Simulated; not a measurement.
# H₆N₂O₂Ti: reading failed and doubtful runs

Aim: try 5 inputs for H₆N₂O₂Ti as typed, read how each ends, and find what has to change.

Program: an electronic-structure code, Gaussian basis. Level of theory: the settings change from run to run. These are calculated values, not measurements.

## Step 1: The relaxed structure

The geometry comes from an earlier relaxation with PBE0-D4 in a triple-zeta def2 set; it is a stationary point, not always the lowest conformer.

SMILES `[NH2][Ti]([NH2])([OH])[OH]`, 11 atoms, charge 0, spin multiplicity 1.

Atoms are counted from 1 here; the program's logs count them from 0.

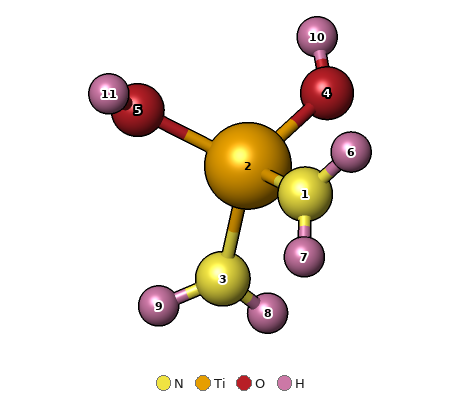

The geometry (nitrogen yellow, titanium amber, oxygen red, hydrogen pink); atoms are numbered from 1 in the order of the file.

Geometry (Å):

```csv
atom,x (Å),y (Å),z (Å)
N1,-1.2688,1.1218,0.1792
Ti2,0.2316,0.0254,-0.1512
N3,0.2188,-1.3536,1.1346
O4,1.6997,1.0747,-0.0361
O5,0.0889,-0.7709,-1.7671
H6,-1.2924,2.1096,-0.0320
H7,-2.0657,0.8627,0.7409
H8,0.6269,-1.2930,2.0567
H9,-0.0301,-2.3095,0.9237
H10,2.4625,1.1564,-0.6087
H11,-0.6061,-0.6806,-2.4195
```

## Step 2: Input 1

Input file in.yaml:

```yaml
crystal:
  periodic: [false, false, false]
  atoms:
    - {symbol: N, position_ang: [-1.268752, 1.121848, 0.179168]}
    - {symbol: Ti, position_ang: [0.231586, 0.025408, -0.151194]}
    - {symbol: N, position_ang: [0.218849, -1.353643, 1.134648]}
    - {symbol: O, position_ang: [1.699723, 1.074733, -0.036146]}
    - {symbol: O, position_ang: [0.088865, -0.770922, -1.767056]}
    - {symbol: H, position_ang: [-1.292448, 2.109639, -0.031973]}
    - {symbol: H, position_ang: [-2.065659, 0.862667, 0.740857]}
    - {symbol: H, position_ang: [0.626879, -1.292982, 2.056688]}
    - {symbol: H, position_ang: [-0.030098, -2.309451, 0.923653]}
    - {symbol: H, position_ang: [2.462478, 1.156360, -0.608676]}
    - {symbol: H, position_ang: [-0.606124, -0.680553, -2.419470]}
basis:
  gaussian: {orbitals: ANO-RCC-VTZP, fitting: {mean_field: cc-pVTZ-jkfit}}
total_charge: 1
magnetization: {spin_polarized: true, initial_magnetization: 1}
hamiltonian: {xc: {name: B2GP-PLYP}}
output: {forces: true}
```

On the command line:

```console
$ dft run in.yaml --threads 4 --pin off --events-out ev --progress --plain --max-ram 10444MiB
```

What it wrote:

```text
Functional definition: B2GP-PLYP
  name "B2GP-PLYP"
  cite "Karton, Tarnopolsky, Lamère, Schatz & Martin, J. Phys. Chem. A 112, 12868 (2008) doi:10.1021/jp801805p"
  cite "Becke, Phys. Rev. A 38, 3098 (1988) doi:10.1103/PhysRevA.38.3098"
  cite "Lee, Yang & Parr, Phys. Rev. B 37, 785 (1988) doi:10.1103/PhysRevB.37.785"
  parameter a = 0.65
  parameter c = 0.36
  exchange = (1 - a)*b88_x + a*exact_x
  correlation = (1 - c)*lyp_c + c*(mp2_os + mp2_ss)
Error: <dir> the basis set cc-pVTZ-JKFIT has no functions for Ti
```

Wall time 0.15 s (4 threads of Arm Neoverse V1, shared host).

**Diagnosis.** Refused before any calculation. The fitting set named has no entry for an element of this molecule. Cure: leave the fitting key out, or name a set that covers all elements and suits the basis. The input also asks for charge 1 and multiplicity 2, not those of the species named; set them back first.

## Step 3: Input 2

Input file in.yaml:

```yaml
crystal:
  periodic: [false, false, false]
  atoms:
    - {symbol: N, position_ang: [-1.268752, 1.121848, 0.179168]}
    - {symbol: Ti, position_ang: [0.231586, 0.025408, -0.151194]}
    - {symbol: N, position_ang: [0.218849, -1.353643, 1.134648]}
    - {symbol: O, position_ang: [1.699723, 1.074733, -0.036146]}
    - {symbol: O, position_ang: [0.088865, -0.770922, -1.767056]}
    - {symbol: H, position_ang: [-1.292448, 2.109639, -0.031973]}
    - {symbol: H, position_ang: [-2.065659, 0.862667, 0.740857]}
    - {symbol: H, position_ang: [0.626879, -1.292982, 2.056688]}
    - {symbol: H, position_ang: [-0.030098, -2.309451, 0.923653]}
    - {symbol: H, position_ang: [2.462478, 1.156360, -0.608676]}
    - {symbol: H, position_ang: [-0.606124, -0.680553, -2.419470]}
basis:
  gaussian: {orbitals: ANO-RCC-VTZP, fitting: {mean_field: cc-pVTZ-jkfit}, point_charges: [{charge: 2.00, position_ang: [4.996, -0.489, -0.418]}]}
magnetization: {spin_polarized: true, initial_magnetization: 0}
hamiltonian: {xc: {name: B2PLYP}}
```

Launched as before.

What it wrote:

```text
Functional definition: B2PLYP
  name "B2PLYP"
  cite "Grimme, J. Chem. Phys. 124, 034108 (2006) doi:10.1063/1.2148954"
  cite "Becke, Phys. Rev. A 38, 3098 (1988) doi:10.1103/PhysRevA.38.3098"
  cite "Lee, Yang & Parr, Phys. Rev. B 37, 785 (1988) doi:10.1103/PhysRevB.37.785"
  parameter a = 0.53
  parameter c = 0.27
  exchange = (1 - a)*b88_x + a*exact_x
  correlation = (1 - c)*lyp_c + c*(mp2_os + mp2_ss)
Error: <dir> the basis set cc-pVTZ-JKFIT has no functions for Ti
```

Run time: 0.15 s. Hardware: 4 threads of Arm Neoverse V1, shared host.

What is wrong: The program refused the input. The fitting set named has no entry for an element of this molecule. Cure: leave the fitting key out, or name a set that covers all elements and suits the basis.

## Step 4: Input 3

Input file in.yaml:

```yaml
crystal:
  periodic: [false, false, false]
  atoms:
    - {symbol: N, position_ang: [-1.268752, 1.121848, 0.179168]}
    - {symbol: Ti, position_ang: [0.231586, 0.025408, -0.151194]}
    - {symbol: N, position_ang: [0.218849, -1.353643, 1.134648]}
    - {symbol: O, position_ang: [1.699723, 1.074733, -0.036146]}
    - {symbol: O, position_ang: [0.088865, -0.770922, -1.767056]}
    - {symbol: H, position_ang: [-1.292448, 2.109639, -0.031973]}
    - {symbol: H, position_ang: [-2.065659, 0.862667, 0.740857]}
    - {symbol: H, position_ang: [0.626879, -1.292982, 2.056688]}
    - {symbol: H, position_ang: [-0.030098, -2.309451, 0.923653]}
    - {symbol: H, position_ang: [2.462478, 1.156360, -0.608676]}
    - {symbol: H, position_ang: [-0.606124, -0.680553, -2.419470]}
basis:
  gaussian: {orbitals: pcseg-2}
total_charge: 1
magnetization: {spin_polarized: true, initial_magnetization: 1}
hamiltonian: {xc: {name: TPSS}}
```

The command is unchanged.

What it wrote:

```text
Error: YAML parse error: error: line 19 column 19: hamiltonian.xc: no functional is named "TPSS"; the names, which are not case-sensitive, are SVWN5, SPW92, PBE, PBE0, PBEsol, revPBE, revPBE0, RPBE, rPW86-PBE, HSE06, wPBEh, LC-wPBE, HISS, HF, BLYP, B3LYP, B3LYP5, BHLYP, CAM-B3LYP, r2SCAN, r2SCANh, r2SCAN0, r2SCAN50, B97, wB97, wB97X, wB97X-V, B97M-V, wB97M-V, B2PLYP, B2GP-PLYP, PBE0-DH, PBE-QIDH
  --> <input>:19:19
   |
17 | total_charge: 1
18 | magnetization: {spin_polarized: true, initial_magnetization: 1}
19 | hamiltonian: {xc: {name: TPSS}}
   |                   ^ hamiltonian.xc: no functional is named "TPSS"; the names, which are not case-sensitive, are SVWN5, SPW92, PBE, PBE0, PBEsol, revPBE, revPBE0, RPBE, rPW86-PBE, HSE06, wPBEh, LC-wPBE, HISS, HF, BLYP, B3LYP, B3LYP5, BHLYP, CAM-B3LYP, r2SCAN, r2SCANh, r2SCAN0, r2SCAN50, B97, wB97, wB97X, wB97X-V, B97M-V, wB97M-V, B2PLYP, B2GP-PLYP, PBE0-DH, PBE-QIDH
```

It took 0.05 s on 4 threads of Arm Neoverse V1, shared host.

**Diagnosis.** The program refused the input. The method's name isn't one that the program takes here. It also asks for charge 1 and multiplicity 2, another species or state than the molecule above. Cure: name a functional that the program knows, and set charge and spin to those of the species named.

## Step 5: Input 4

Input file in.yaml:

```yaml
crystal:
  periodic: [false, false, false]
  atoms:
    - {symbol: N, position_ang: [-1.268752, 1.121848, 0.179168]}
    - {symbol: Ti, position_ang: [0.231586, 0.025408, -0.151194]}
    - {symbol: N, position_ang: [0.218849, -1.353643, 1.134648]}
    - {symbol: O, position_ang: [1.699723, 1.074733, -0.036146]}
    - {symbol: O, position_ang: [0.088865, -0.770922, -1.767056]}
    - {symbol: H, position_ang: [-1.292448, 2.109639, -0.031973]}
    - {symbol: H, position_ang: [-2.065659, 0.862667, 0.740857]}
    - {symbol: H, position_ang: [0.626879, -1.292982, 2.056688]}
    - {symbol: H, position_ang: [-0.030098, -2.309451, 0.923653]}
    - {symbol: H, position_ang: [2.462478, 1.156360, -0.608676]}
    - {symbol: H, position_ang: [-0.606124, -0.680553, -2.419470]}
basis:
  gaussian: {orbitals: def2-TZVPD}
total_charge: 1
magnetization: {spin_polarized: true, initial_magnetization: 1}
hamiltonian: {xc: {name: HF}}
correlation: {method: mp2, frozen_orbitals: {N: 0}}
output: {forces: true}
```

The command is unchanged.

What it wrote:

```text
Functional definition: HF
  name "HF"
  cite "Fock, Z. Phys. 61, 126 (1930) doi:10.1007/BF01340294"
  parent pbe
  exchange = exact_x
  correlation = 0
Error: "frozen_orbitals" has no count for Ti
```

It took 0.05 s on 4 threads of Arm Neoverse V1, shared host.

What is wrong: Refused before any calculation. Frozen orbitals are typed for one element alone, and the program wants a count for each. It also asks for charge 1 and multiplicity 2, another species or state than the molecule above. Cure: leave frozen_orbitals out, or give every element a count that its core really has, and set charge and spin to those of the species named.

## Step 6: Input 5

Input file in.yaml:

```yaml
crystal:
  periodic: [false, false, false]
  atoms:
    - {symbol: N, position_ang: [-1.268752, 1.121848, 0.179168]}
    - {symbol: Ti, position_ang: [0.231586, 0.025408, -0.151194]}
    - {symbol: N, position_ang: [0.218849, -1.353643, 1.134648]}
    - {symbol: O, position_ang: [1.699723, 1.074733, -0.036146]}
    - {symbol: O, position_ang: [0.088865, -0.770922, -1.767056]}
    - {symbol: H, position_ang: [-1.292448, 2.109639, -0.031973]}
    - {symbol: H, position_ang: [-2.065659, 0.862667, 0.740857]}
    - {symbol: H, position_ang: [0.626879, -1.292982, 2.056688]}
    - {symbol: H, position_ang: [-0.030098, -2.309451, 0.923653]}
    - {symbol: H, position_ang: [2.462478, 1.156360, -0.608676]}
    - {symbol: H, position_ang: [-0.606124, -0.680553, -2.419470]}
basis:
  gaussian: {orbitals: ANO-RCC-VTZP}
hamiltonian: {xc: {name: PBE0}, dispersion: d4}
scf: {lower_state_search: light}
output: {forces: true}
```

Launched as before.

What it wrote, shortened:

```text
Functional definition: PBE0
  name "PBE0"
  cite "Adamo & Barone, J. Chem. Phys. 110, 6158 (1999) doi:10.1063/1.478522"
  cite "Perdew, Burke & Ernzerhof, Phys. Rev. Lett. 77, 3865 (1996) doi:10.1103/PhysRevLett.77.3865"
  parent pbe
[...]
1869 factors; their error is unknown
[...]
mean field -30405.81805986 eV, -1117.3932038960 hartree, gradient 3.6e-5 eV, S^2 0.000000; 0 other end points of the search recorded, 0 dependent functions left out
[...]
reference -30405.81811735 eV, -1117.3932060089 hartree; 29, 29 occupied and 234, 234 virtual orbitals, 1869 factors
Total energy: -30406.01228840 eV, -1117.4003416633 hartree
Relativity: scalar
Atom 0 at    -1.268752     1.121848     0.179168 Å, force     0.020635     0.004189     0.014818 eV/Å
Atom 1 at     0.231586     0.025408    -0.151194 Å, force    -0.007281    -0.006232    -0.020239 eV/Å
Atom 2 at     0.218849    -1.353643     1.134648 Å, force     0.021741     0.007166    -0.014511 eV/Å
Atom 3 at     1.699723     1.074733    -0.036146 Å, force     0.042398    -0.014117    -0.057775 eV/Å
Atom 4 at     0.088865    -0.770922    -1.767056 Å, force    -0.066664     0.025762    -0.027709 eV/Å
Atom 5 at    -1.292448     2.109639    -0.031973 Å, force    -0.019730    -0.031523     0.011864 eV/Å
Atom 6 at    -2.065659     0.862667     0.740857 Å, force     0.016801     0.026559    -0.024218 eV/Å
Atom 7 at     0.626879    -1.292982     2.056688 Å, force    -0.020778    -0.020164    -0.027355 eV/Å
Atom 8 at    -0.030098    -2.309451     0.923653 Å, force     0.010718     0.026083     0.026282 eV/Å
Atom 9 at     2.462478     1.156360    -0.608676 Å, force    -0.070074    -0.006848     0.057507 eV/Å
Atom 10 at    -0.606124    -0.680553    -2.419470 Å, force     0.072235    -0.010873     0.061337 eV/Å
Dipole moment:    -0.162739    -0.006530    -0.056777 e Å
```

Wall time 16 s (4 threads of Arm Neoverse V1, shared host); peak memory 1.3 GiB.

The program accepted this input and the run converged.

## Step 7: How the tries ended

```
input                   level      ended                                                                                    cause    time
    1  B2GP-PLYP/ANO-RCC-VTZP    refused                       the fitting set named has no entry for an element of this molecule  0.15 s
    2     B2PLYP/ANO-RCC-VTZP    refused                       the fitting set named has no entry for an element of this molecule  0.15 s
    3            TPSS/pcseg-2    refused                                  the method's name isn't one that the program takes here  0.05 s
    4          MP2/def2-TZVPD    refused  frozen orbitals are typed for one element alone, and the program wants a count for each  0.05 s
    5       PBE0/ANO-RCC-VTZP  converged                                                                                             16 s
```

4 refused, 1 converged. A refusal costs next to no computing time.
